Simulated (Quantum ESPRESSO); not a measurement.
# From density of states to photoemission: 1T-MgI₂ monolayer

1T-MgI₂ monolayer, with a = 4.084 Å in the plane. Calculated in Quantum ESPRESSO with the PBEsol functional (a plane-wave cutoff of 544 eV and 6 × 6 × 1 k-points). Each shell's density of states is weighted with its atomic cross section and its angular factor (unpolarised light, analyser at 45°) and broadened (Gaussian of 0.6 eV, Lorentzian of 0.05 eV). Atoms further below the surface count less.

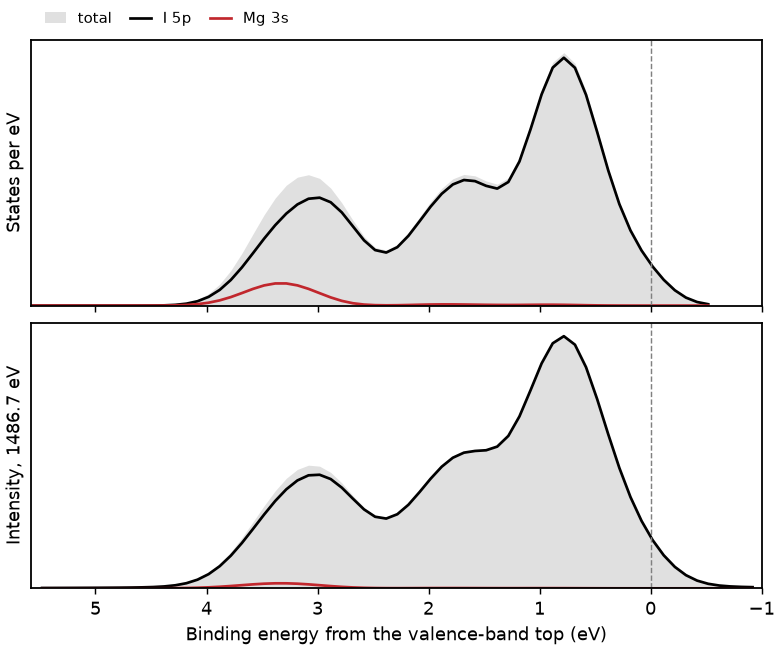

Nearly all filled states in the plot are I 5p, so the spectrum follows the density of states. In the plot the spectrum peaks at 0.8 eV (I 5p, 100 %) and 3.1 eV (I 5p, 92 %). Another strong line lies outside the plot: I 5s at 11.4 eV.

Measured spectra hold satellites and a background too, and their peaks are shifted by self-energy effects. Spin–orbit coupling is left out; with I it would split and shift some states.

Measured cost of this study's runs, whether or not they are used above (PBEsol, MgI2, 3 atoms, k-mesh 6×6×1, cutoff 544.2 eV), all on 4 MPI ranks of Arm Neoverse V2, shared host:

| program | run | wall time |
| --- | --- | --- |
| Quantum ESPRESSO's pw.x | SCF | 13 s |
| Quantum ESPRESSO's projwfc.x | projections | 0.94 s |

Each time is that of one step. Some steps read the files of earlier runs, which need not all be listed here.

[This study's Quantum ESPRESSO runs used version 7.5.]
